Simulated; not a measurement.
# H_i (6-fold void) (−1) in a 96-atom cell of MgH2 (Pbcn), part 2 of 2

How does the lattice of MgH2 (Pbcn) respond to H_i (6-fold void) at charge −1, and which states lie at the filling edge? The model is a cell of 96 host atoms with 1 H put in.

Plane-wave PAW DFT, PBEsol; relaxation and single points of a defect supercell at fixed charge in a uniform background.

So far: Starting point; Geometry, PBEsol.

## (3) Single point on the relaxed structure

Level of this step: plane-wave PAW DFT, PBEsol; single point of a charged defect supercell on the structure relaxed with PBEsol.

The relaxed structure is kept and the sampling changed to a 2×2×2 shifted mesh. This run also reports how far each state near the gap is spread.

The sampling is now a 2×2×2 shifted mesh.

File qm1.point/input.yaml:

```yaml
crystal:
  checkpoint: "../qm1.relax.run"
  host: checkpoint
total_charge: -1
basis:
  ecutwfc: 420
  xc_grid: 2
hamiltonian:
  xc: pbesol
kpoints:
  mp_grid: { grid: [2, 2, 2], shift: [0.5, 0.5, 0.5] }
scf:
  occupations: { method: fermi_dirac, width: 0.01 }
  max_iter: 60
output:
  forces: true
  eigenvalues: true
  charged_corrections:
    epsilon: [4.23, 4.33, 4.34]
    static_epsilon: [11.82, 11.4, 11.83]
    defect_position: [0.255245, 0.312517, 0.117959]
  eigenstates: { localisation: true }
  populations: true
  band_densities: [{ bands: [v1, v1] }, { bands: [c1, c1] }]
  write_density: true
  write_potential: true
  volumetric_format: npy
checkpoint:
  read: "../qm1.relax.run"
  write: "../qm1.point.run"
  compress: false
  write_wavefunctions: false
  write_every: 100000
```

Launch:

```
dft run input.yaml --threads 4 --pin off --max-ram 7536MiB --backend cpu --events-out ev --progress --plain --runs-dir out
```

Numbers of over 12 decimals in the logs are rounded to 6 here.

Output:

```text
[...]
crystal.checkpoint: the structure is that of <dir>, a `relax` run, at its step 8: its result, under pbesol at a charge of -1 e; 97 atoms read, 0 with a starting moment; crystal.structure_sha256 for this input is
[...]
Crystal: 97 atoms, lattice volume = 945.341 Å³
Basis set: ecut = 420 eV, 18469 PW (Γ), exchange–correlation on 120×150×144 points (8 copies of the dense FFT grid, shifted against one another)
Bands: 290, of which v1, the nominal top of the filled ones, is band 193 counted from 1 (192 counted from 0)
Symmetry: 1 space group operations
[...]
k-points: 4 of 8 (time reversal used)
[...]
iter 1 solved again at ethr=4.60e-8 eV; its pass at ethr=3.10e-3 eV (dr2=1.77e-4 eV) is discarded
[...]
SCF iter   4: F=-62214.674900 eV  HF=-62214.674900 eV  |F-HF|=4.31e-9  |Δ(HF+E_count)|=   2.47e-7  Δρ=1.27e-6  dr2=1.44e-8  ethr=2.59e-11  ⟨swp⟩=15.8  Hψ=7730  notcnv=0
SCF 1 converged in 4 iterations: F = -62214.674900 eV  dr2 = 1.44e-8
[...]
SCF converged after 4 iterations
Free energy (F): -62214.674900 eV
[...]
Internal energy: -62214.674900 eV  (E = F + TS)
E sigma→0 (E₀):  -62214.674900 eV
Fermi energy:    4.665679 eV
[...]
--- Forces (eV/Å), atoms counted from 1 ---
  atom   1  Mg    -0.00279493    -0.00698945    -0.00475937
  atom   2  Mg    -0.00160770    -0.00104452     0.00239592
  atom   3  Mg     0.00099731     0.00511124     0.00028952
  [... 1 atom left out ...]
  atom   5  H     -0.00041320    -0.00182629    -0.00179060
  atom   6  H      0.00019384     0.00211955    -0.00005519
  [... 3 atoms left out ...]
  atom  10  H      0.00416632     0.00460813     0.00166727
  atom  11  H     -0.00184247     0.00366222     0.00139973
  [... 1 atom left out ...]
  atom  13  Mg     0.00200482    -0.00261013    -0.00529353
  [... 5 atoms left out ...]
  atom  19  H     -0.00782202     0.00465899    -0.00391886
  [... 30 atoms left out ...]
  atom  50  Mg     0.00278722    -0.00218812     0.00232829
  [... 46 atoms left out ...]
  atom  97  H      0.00451870    -0.00440059     0.01435669
  max |Σ_I F_I| component: 1.26e-5 eV/Å
[...]
F Makov-Payne    = n/a  (the rows are of the electrons' constant alone; dft place-levels tells what screens the charge)
[...]
--- Band table (eV) ---
[...]
[... further k-points left out ...]
--- Löwdin populations: 97 sites ---
  site symbol       q [e]
     0     Mg      8.5775
     1     Mg      8.5718
     2     Mg      8.5766
  [... 1 atom left out ...]
     4      H      1.6626
     5      H      1.6671
  [... 3 atoms left out ...]
     9      H      1.6632
    10      H      1.6620
  [... 1 atom left out ...]
    12     Mg      8.5681
  [... 5 atoms left out ...]
    18      H      1.6712
  [... 30 atoms left out ...]
    49     Mg      8.5707
  [... 46 atoms left out ...]
    96      H      1.6907
  spilling = 0.007775 (of n_electrons = 386.000000)
--- Band densities, each state counted as filled ---
  window                                       electrons  max residual (eV)  cut levels
  bands: [v1, v1]                               2.000000             3.4e-9           0
  bands: [c1, c1]                               2.000000             2.3e-4           0
```

It took 89 s on 4 threads of Arm Neoverse V1, shared host; peak memory 4.7 GiB.

In the SCF lines HF is the Harris–Foulkes energy and dr2 the Hartree energy of the density residual, in eV; the loop may stop once dr2 is under the threshold and the program's other checks hold. Hψ counts applications of the Hamiltonian.

Under PBEsol at a 2×2×2 shifted mesh the largest force component on this structure is 0.01 eV/Å.

From eigenstates.tsv, first k-point; energies on the run's zero. The participation number counts the atoms that a state is spread over, of 97; bands count from 0.

```tsv
spin	band	energy (eV)	occupation	participation	largest share on	share
both	187	1.972	2.00	41.1	H48	0.07
both	188	2.023	2.00	48.6	H59	0.06
both	189	2.064	2.00	49.8	H6	0.05
both	190	2.126	2.00	46.4	H19	0.06
both	191	2.180	2.00	35.3	H5	0.09
both	192	3.208	2.00	9.0	H97	0.25
both	193	6.120	0.00	93.5	H36	0.01
both	194	6.324	0.00	90.9	H11	0.02
both	195	6.492	0.00	89.8	Mg13	0.02
both	196	6.632	0.00	86.7	H44	0.02
both	197	6.682	0.00	85.0	H10	0.02
```

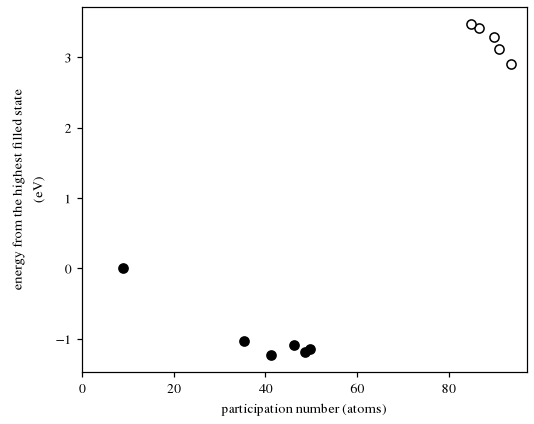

States next to the filling edge at the first k-point: energy against spread. Filled marks are occupied, open marks empty.

Under PBEsol at the first k-point of a 2×2×2 shifted mesh, the highest filled state is spread over 9 of 97 atoms, and the lowest empty one, 2.91 eV above it, is spread over 94 of 97 atoms.

Valence electrons by atom (Löwdin), nearest atoms first, with the excess over far atoms of the same element, which can also hold differences between inequivalent host sites (the log counts sites from 0):

```tsv
atom	distance from the centre (Å)	electrons	excess
H97	0.83	1.691	0.019
H11	1.89	1.662	-0.009
H10	1.90	1.663	-0.008
Mg50	1.99	8.571	-0.007
Mg2	2.11	8.572	-0.006
H19	2.12	1.671	0.000
H6	2.20	1.667	-0.004
Mg3	2.47	8.577	-0.001
```

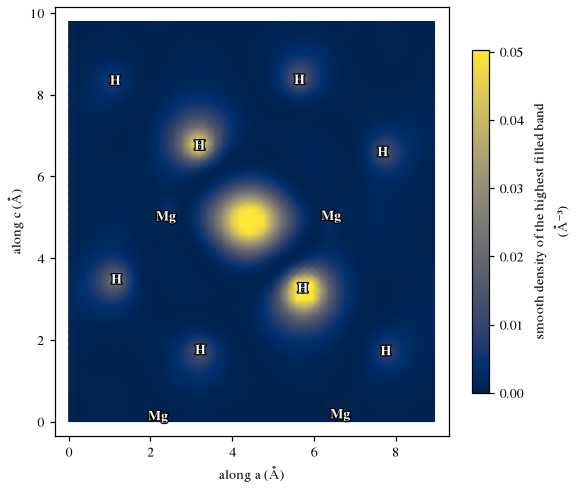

Smooth density of the highest filled band in the ac plane at fractional y = 0.313, through the centre, with atoms of Mg and H within 0.45 Å of it.

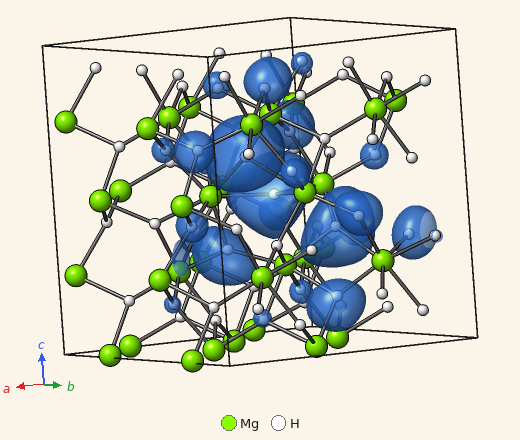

Surface of smooth density of the highest filled band = 0.0065 Å⁻³, which holds about 70 % of the integral of its size.

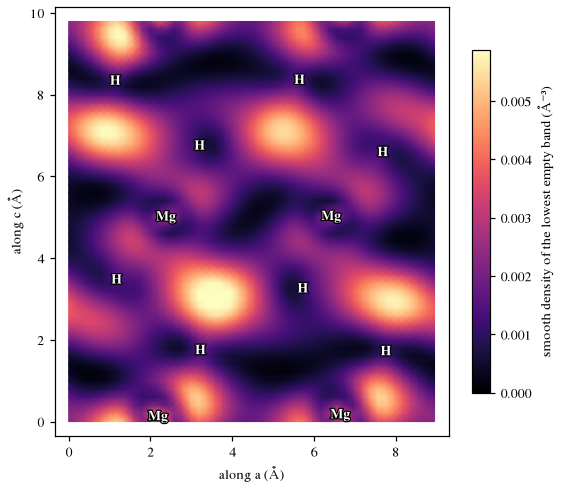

Smooth density of the lowest empty band in the ac plane at fractional y = 0.313, through the centre, with atoms of Mg and H within 0.45 Å of it.

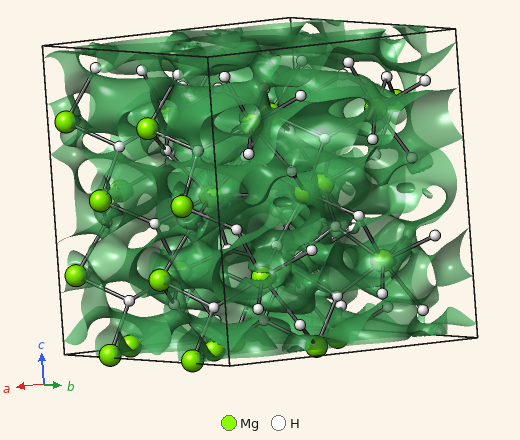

Surface of smooth density of the lowest empty band = 0.002 Å⁻³, which holds about 70 % of the integral of its size.

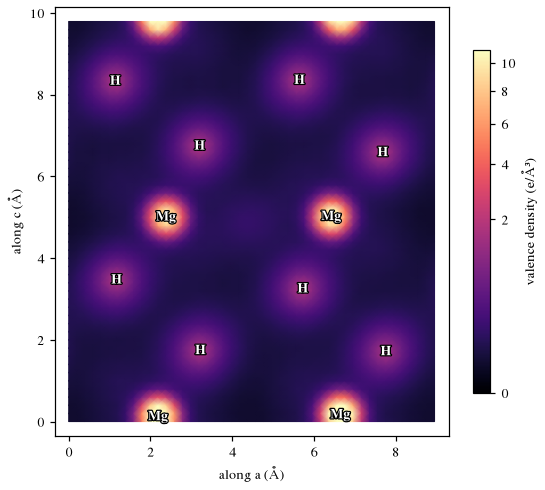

Valence density in the ac plane at fractional y = 0.313, through the centre, with atoms of Mg and H within 0.45 Å of it. It is the smooth field of the valence electrons, not physical close to the nuclei. The colour scale is stretched toward low values.

From the caveats of place-levels on the PBEsol run of this state at a 2×2×2 shifted mesh, each cut to its opening words:

- charge −1: it parts from the run at its places by a charge that spreads by about 1.8 Å along one vector (1.6 Å or more is wide), by its potential at epsilon [4.23, 4.33, [...]

## (4) Outcome

```yaml
charge: −1
total_moment: none, the run has no spin polarisation
energy_gained_in_the_first_finished_relaxation_of_this_state_as_set_up: 1.94 eV, from the start as set up
largest_displacement_from_the_places_given_at_the_start: 0.83 Å
neighbours_of_h97: Mg 2.04, Mg 2.08, Mg 2.08, H 2.18, H 2.22, Mg 2.26, H 2.30 Å
highest_filled_state_at_the_first_k_point: spread over 9 of 97 atoms
lowest_empty_state_at_the_first_k_point: 2.91 eV above it, spread over 94 of 97 atoms
```

What this shows: At charge −1 the cell relaxes by 1.94 eV from its start (a figure that depends in part on that start) in its first finished relaxation; after the last one (PBEsol) atoms stand up to 0.83 Å from the places given at the start; at the first k-point the highest filled state is spread over 9 of 97 atoms and the lowest empty one lies 2.91 eV above it. place-levels (PBEsol) holds charge −1 at 0 μB, and puts (0/−1) at 1.38 eV (no change of the lowest state) above the valence top, with a gap of 3.40 eV. The energy fell by 1.944 eV from the randomly displaced start; against the sites as typed, H97 ends farthest off, by 0.83 Å, once the mean shift is taken out. H97 ends 0.83 Å from where it was put, so the defect's name tells the start alone. Against a neutral run at the same places, place-levels reads the difference in charge as wide (1.78 Å where it is widest against the cell, wide from 1.55 Å); the carrier so read can be that of either run. Limits: the images are only 9.0 Å apart; PBEsol makes the gap too small and tends to spread out bound carriers.

[Logs are printed without paths, hosts, clocks, repeated set-up lines and the standing remarks that a program may print on its own settings, such as how far it seeks lower states.]

[Hosts, paths, dates, database ids (printed as entryN), source tags and the programs' standing remarks are cut or masked in the printed files.]

[A defect's name tells the site on which it was built; relaxed atoms can leave that site.]

[For some hosts the program warned that the k-mesh of the response run may be too coarse for force constants and the static dielectric constant; such warnings are not shown here.]
